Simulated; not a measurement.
## LuCoGe: density-of-states calculation (part 1 of 2)

- system: LuCoGe (disordered cell, 18 atoms in the cell)
- method: DFT PBE, scalar-relativistic, plane waves, PAW, no spin polarisation

The structure derives from a Materials Project entry. It belongs to a series of runs on one base structure; here: the glass on a finer mesh. Figures and captions count atoms from 1; the log counts them from 0 in places.

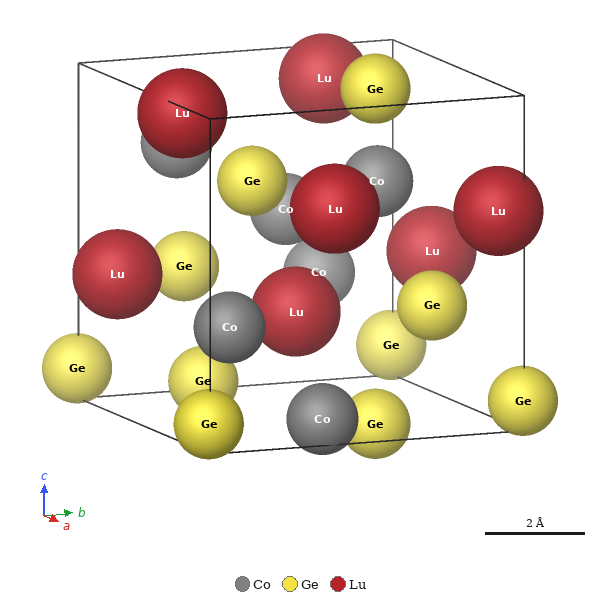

Figure 1. The structure (spheres-only view of the cell of the calculation, seen slightly off an axis). An atom can appear more than once, as a periodic image.

## The input
```yaml
crystal:
  lattice:
    - [6.8890938294, 0.0, 0.0]
    - [0.0, 6.8890938294, 0.0]
    - [0.0, 0.0, 6.8890938294]
  atoms:
    - { symbol: Co, position: [0.1376329641, 0.2550576246, 0.7687292355] }
    - { symbol: Co, position: [0.0499792593, 0.7449152371, 0.3316937025] }
    - { symbol: Co, position: [0.5596638037, 0.7166146379, 0.6908212812] }
    - { symbol: Co, position: [0.2204509182, 0.5674613134, 0.56162404] }
    - { symbol: Co, position: [0.7499129211, 0.166854217, 0.324789919] }
    - { symbol: Co, position: [0.9185634169, 0.3916193826, 0.0638654652] }
    - { symbol: Ge, position: [0.2607493578, 0.2881554945, 0.0751220983] }
    - { symbol: Ge, position: [0.697743171, 0.652771205, 0.994548509] }
    - { symbol: Ge, position: [-0.019391589, 1.0037740432, 0.0858689397] }
    - { symbol: Ge, position: [0.0619126547, 0.3102319879, 0.3826086371] }
    - { symbol: Ge, position: [0.4584629529, 0.3609855293, 0.7001301799] }
    - { symbol: Ge, position: [0.7153995792, 0.8257773725, 0.3384736094] }
    - { symbol: Lu, position: [0.596455831, 0.080542747, 0.9441420253] }
    - { symbol: Lu, position: [0.8437336742, 0.4623179559, 0.6739490533] }
    - { symbol: Lu, position: [0.3582847255, -0.0263090258, 0.4315882063] }
    - { symbol: Lu, position: [0.226665689, 0.6858297773, 0.9440637493] }
    - { symbol: Lu, position: [0.521966141, 0.4724372089, 0.3127547783] }
    - { symbol: Lu, position: [0.9324132734, 0.9461565002, 0.6483190315] }
basis:
  ecutwfc: 420
kpoints:
  mp_grid: { grid: [2, 2, 2] }
hamiltonian:
  xc: pbe
scf:
  occupations: { method: gaussian, width: 0.05 }
  n_extra_bands: 126
output:
  forces: true
  stress: true
  eigenvalues: true
  populations: true
  dos: { projected: true, de: 0.05 }
  bader: true
```

Run on 8 threads of Arm Neoverse V1, 24 GiB of memory available, shared host.

Run as:
```bash
dft run input.yaml --threads 8 --pin off --max-ram 14336MiB --backend cpu --events-out ev --progress --plain --runs-dir out
```

## The program's output
```
Lu: projections on atomic orbitals take those of the free atom [Kr 4d10] 4f14 5s2 5p6 5d1 6s2, of charge +0.00 (hamiltonian.pseudopotentials.projection_atoms); the dataset's partial waves leave at most 5.1e-5 of an orbital's norm unspanned inside its sphere
scf.n_extra_bands = 126 over 168 filled bands (N_el = 336.0): the run solves 294 bands
Engine: dft, aarch64-unknown-linux-gnu
Pseudopotentials: kind: paw
Pseudopotential: Co, paw, valence charge 17, recommended cutoff 420 eV (normal), Co.paw
Pseudopotential: Ge, paw, valence charge 14, recommended cutoff 420 eV (normal), Ge.paw
Pseudopotential: Lu, paw, valence charge 25, recommended cutoff 420 eV (normal), Lu.paw
Functional definition: PBE
  parameter kappa = 0.804
  parameter beta = 0.06672455060314922
  exchange = pbe_x(kappa = kappa, mu = beta*pi^2/3)
  correlation = pbe_c(beta = beta)
Crystal: 18 atoms, lattice volume = 326.954 Å³
Basis set: ecut = 420 eV, 6403 PW (Γ), exchange–correlation on 96×96×96 points (8 copies of the dense FFT grid, shifted against one another)
Bands: 294, of which v1, the nominal top of the filled ones, is band 168 counted from 1 (167 counted from 0)
Symmetry: 1 space group operations
Space group: P1 (ITA 1), of the structure as read, at distance tolerance 6.9e-5 Å
k-points: 8
Non-local potential: Co, projectors of the file, l = 0: 3, l = 1: 2, l = 2: 3, l = 3: 1
Non-local potential: Ge, projectors of the file, l = 0: 2, l = 1: 2, l = 2: 3, l = 3: 1
Non-local potential: Lu, projectors of the file, l = 0: 3, l = 1: 2, l = 2: 2, l = 3: 3
PAW form: soft (Blöchl's): semilocal exchange-correlation on the pseudo side does not see the compensation charge
PAW one-centre angular grid: Co, 590 points (default); XC on 64 Gauss nodes
PAW one-centre angular grid: Ge, 590 points (default); XC on 64 Gauss nodes
PAW one-centre angular grid: Lu, 590 points (default); XC on 64 Gauss nodes
Initial density: superposition of atomic densities (neutral atoms: chi_scale 0, normalization atom), corrected by the library's trained network
Initial wavefunctions: pseudopotential atomic-orbital guess
Functional: x = pbe(κ = 0.804, μ = 0.2195149727645171), c = pbe(β = 0.06672455060314922)
SCF iter   1: F=—  HF=-144924.710052 eV  |F-HF|=—  |Δ(HF+E_count)|=         —  Δρ=1.05e-2  dr2=2.84e-1  ethr=1.77e-3  ⟨swp⟩=6.0  Hψ=11485  notcnv=0  defer=846
preconditioner: auto → Kerker (q_TF=auto, 2.741 Å⁻¹)  [metal: Δε(μ)=0.029 eV  Ē_g=22.502 eV  σ=0.050 eV  W_gap=0.31  n_scr=122 (ndim 8)  ℏωp=34.1 eV  f_vac=0.000  D(μ)=14.15/eV (n_scr^D=122)]
SCF iter   2: F=—  HF=-144924.680374 eV  |F-HF|=—  |Δ(HF+E_count)|=   2.97e-2  Δρ=4.56e-3  dr2=7.63e-2  ethr=8.45e-5  ⟨swp⟩=2.0  Hψ=4116  notcnv=0  defer=904
SCF iter   3: F=—  HF=-144924.674715 eV  |F-HF|=—  |Δ(HF+E_count)|=   5.66e-3  Δρ=1.17e-3  dr2=9.05e-3  ethr=2.27e-5  ⟨swp⟩=2.0  Hψ=2020  notcnv=0  defer=904
SCF iter   4: F=—  HF=-144924.674043 eV  |F-HF|=—  |Δ(HF+E_count)|=   6.72e-4  Δρ=6.83e-4  dr2=2.20e-3  ethr=2.69e-6  ⟨swp⟩=3.0  Hψ=2817  notcnv=0  defer=904
SCF iter   5: F=—  HF=-144924.673079 eV  |F-HF|=—  |Δ(HF+E_count)|=   9.64e-4  Δρ=3.34e-4  dr2=5.55e-4  ethr=6.55e-7  ⟨swp⟩=3.0  Hψ=2959  notcnv=0  defer=904
SCF iter   6: F=—  HF=-144924.672987 eV  |F-HF|=—  |Δ(HF+E_count)|=   9.16e-5  Δρ=1.52e-4  dr2=1.32e-4  ethr=1.65e-7  ⟨swp⟩=2.2  Hψ=3802  notcnv=0  defer=945
SCF iter   7: F=—  HF=-144924.672972 eV  |F-HF|=—  |Δ(HF+E_count)|=   1.48e-5  Δρ=9.20e-5  dr2=3.10e-5  ethr=3.93e-8  ⟨swp⟩=3.0  Hψ=2909  notcnv=0  defer=945
SCF iter   8: F=—  HF=-144924.673562 eV  |F-HF|=—  |Δ(HF+E_count)|=   5.90e-4  Δρ=5.14e-5  dr2=1.21e-5  ethr=9.24e-9  ⟨swp⟩=3.0  Hψ=3006  notcnv=0  defer=945
SCF iter   9: F=—  HF=-144924.673560 eV  |F-HF|=—  |Δ(HF+E_count)|=   1.32e-6  Δρ=2.39e-5  dr2=2.84e-6  ethr=3.61e-9  ⟨swp⟩=2.0  Hψ=2615  notcnv=0  defer=945
SCF iter  10: F=—  HF=-144924.673560 eV  |F-HF|=—  |Δ(HF+E_count)|=   2.91e-7  Δρ=1.24e-5  dr2=7.25e-7  ethr=8.44e-10  ⟨swp⟩=2.1  Hψ=2707  notcnv=0  defer=945
SCF iter  11: F=—  HF=-144924.673560 eV  |F-HF|=—  |Δ(HF+E_count)|=   1.79e-8  Δρ=7.78e-6  dr2=2.01e-7  ethr=2.16e-10  ⟨swp⟩=3.0  Hψ=3038  notcnv=0  defer=945
SCF iter  12: F=-144924.673560 eV  HF=-144924.673560 eV  |F-HF|=7.81e-8  |Δ(HF+E_count)|=   1.43e-7  Δρ=4.40e-6  dr2=9.82e-8  ethr=2.98e-11  ⟨swp⟩=17.2  Hψ=21185  notcnv=0
SCF 1 converged in 12 iterations: F = -144924.673560 eV  dr2 = 9.82e-8
  greatest PAW one-centre occupation: 1.001 electrons in one spin orbital (limit 2), on the Co atom at site 0 (counted from 0), in its partial waves of l = 1
```

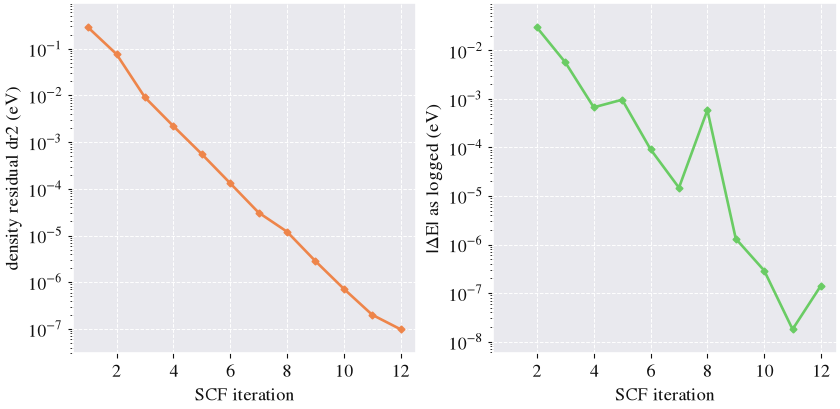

Figure 2. Convergence of the self-consistent field: density residual dr2 and size of the energy change against the SCF iteration. The residual falls at every step.

```
SCF converged after 12 iterations
Free energy (F): -144924.673560 eV
Harris-Foulkes:  -144924.673560 eV  (|F-HF|=7.81e-8)
Internal energy: -144924.655186 eV  (E = F + TS)
E sigma→0 (E₀):  -144924.664373 eV
Entropy (-TS):   -0.018374 eV (-1.021 meV/atom)
Fermi energy:    14.844547 eV
--- Per-component energies (eV) ---
  E_band       = -1980.923197
  E_kinetic    = 5933.331035
  E_local      = -72083.748304  (includes V_loc(G=0)·N_el)
  E_nonlocal   = 8710.998952
  E_hartree    = 30682.982265
  E_xc         = -2724.553236
  E_vxc        = -3179.326300  (∫ρ·V_xc dr)
  E_paw        = -65472.121388  (= ΣΔE_a)
  E_vpaw       = -2728.164568  (= ΣTr[D̂ρ^β])
  E_aug_tail   = 0.002532  (compensation charges beyond the density's cutoff)
  E_ewald      = -49971.547043
  E_smearing   = -0.018374  (= −TS)
  E_closure    = 0.000000  (closes the sum)
  Σ components = -144924.673560   (vs F -144924.673560, Δ=0.00e0)
--- Forces (eV/Å), atoms counted from 1 ---
  atom   1  Co     0.28806386    -0.56748508    -0.30687202
  atom   2  Co     0.03429375    -0.56714363    -0.23763144
  atom   3  Co    -0.32885727     0.27415431    -0.60091674
  atom   4  Co    -0.02597510     0.24672094     0.16457909
  atom   5  Co     0.27991201    -0.41144564     0.25531277
  atom   6  Co    -0.06000267    -0.27227017    -0.04077867
  atom   7  Ge    -0.06219191    -0.28017442    -0.05865255
  atom   8  Ge     0.37998690     0.23238564    -0.12435658
  atom   9  Ge     0.19257395     0.28361606     0.10345201
  atom  10  Ge     0.18954032     0.40205549     0.30015923
  atom  11  Ge    -0.70577344     0.29718856    -0.11259572
  atom  12  Ge    -0.12090158     0.00774549     0.03294442
  atom  13  Lu    -0.00963238    -0.15174807     0.70659915
  atom  14  Lu     0.22738241     0.17088051    -0.14386480
  atom  15  Lu    -0.39424267     0.48682817     0.42780596
  atom  16  Lu     0.09231808    -0.23333540     0.01195014
  atom  17  Lu    -0.16261498    -0.16632727    -0.22632603
  atom  18  Lu     0.18600255     0.24841367    -0.15075929
  max |Σ_I F_I| component: 1.18e-4 eV/Å
--- Stress (GPa, compression-positive) ---
        2.010047      -0.301118       0.280286
       -0.301118      -1.805107       0.568347
        0.280286       0.568347       1.594698
  P = ⅓ Tr σ = 0.5999 GPa (5.999 kbar)
--- Band table (eV; the first three rows and the last of 8) ---
  k-point 0: bands = ["-79.6128", "-79.5500", "-79.5452", "-79.4761", "-79.4381", "-79.4345", "-43.1396", "-42.9821", "-42.9597", "-42.9512", ... 84 levels left out ..., "9.8707", "9.8765", "9.8818", "9.8886", "9.8994", "9.9013", "9.9058", "9.9110", "9.9179", "9.9337", "9.9357", "10.0203", "10.0598", "10.1045", "10.1103", "10.1127", "10.1184", "10.1325", "10.1363", "10.1673", "10.2356", "10.2576", "10.2685", "10.2797", "10.2887", "10.2933", "10.3087", "10.3851", "10.4131",
      "10.5113", "10.5202", "10.5330", "10.5370", "10.5401", "10.5688", "10.6048", "10.8777", "11.2542", "11.5779", "11.6100", "11.7569", "11.9533", "12.1321", "12.2059", "12.3530", "12.5115", "12.6386", "12.8058", "12.8511", "12.9031", "13.0544", "13.0859", "13.1383", "13.2387", "13.2770", "13.4351", "13.4705", "13.4981", "13.5498", "13.5886", "13.7288", "13.7444", "13.8293", "13.8982", "13.9165", "13.9413", "14.0259", "14.0607", "14.1121",
      "14.2171", "14.2744", "14.4028", "14.4693", "14.6266", "15.0878", "15.1321", "15.2086", "15.4974", "15.6706", "15.7746", "15.9279", "16.2019", "16.4419", "16.4963", "16.5681", "16.7153", "17.0152", "17.2890", "17.5052", "17.5456", "17.7482", "17.9262", "17.9952", "18.1729", "18.2308", "18.4009", "18.6192", "18.7477", "18.7757", "19.1951", "19.2516", "19.5098", "19.5683", "19.7010", "19.8225", "20.0293", "20.1014", "20.2358", "20.6435",
      "20.8127", "20.9962", "21.1926", "21.3119", "21.6633", "21.7628", "21.8442", "22.1203", "22.3392", "22.5848", "22.8316", "23.2502", "23.3645", "23.7319", "23.7636", "23.8444", "23.9846", "24.1150", "24.3331", "24.3520", "24.8691", "25.1025", "25.2813", "25.3047", "25.5209", "25.7351", "25.9174", "26.0430", "26.2902", "26.4731", "26.8869", "26.9434", "27.1234", "27.2070", "27.4713", "27.5781", "27.7666", "27.8858", "27.9868", "28.2051",
      "28.5247", "28.6716", "28.8905", "29.1538", "29.2410", "29.5066", "29.7690", "29.9799", "30.1911", "30.4192", "30.6390", "30.7257", "30.8934", "31.1729", "31.2946", "31.6406", "31.8544", "31.9949", "32.1509", "32.2496", "32.4485", "32.6892", "32.8554", "32.9843", "33.0108", "33.2978", "33.5749", "33.7013", "33.8620", "33.8826", "33.9911", "34.2514", "34.3480", "34.5825", "34.8031", "34.8246", "35.1037", "35.2164", "35.3323", "35.4831",
      "35.6128", "35.7237", "35.9918", "36.2316", "36.2608", "36.4362", "36.5519", "36.7760", "36.8567", "36.9460", "37.2361"]
```

The PBE single point behind this (18 atoms in its input) took 39 s of wall time on 8 threads of Arm Neoverse V1. The machine was shared, so the time is rough. The program was a development build.
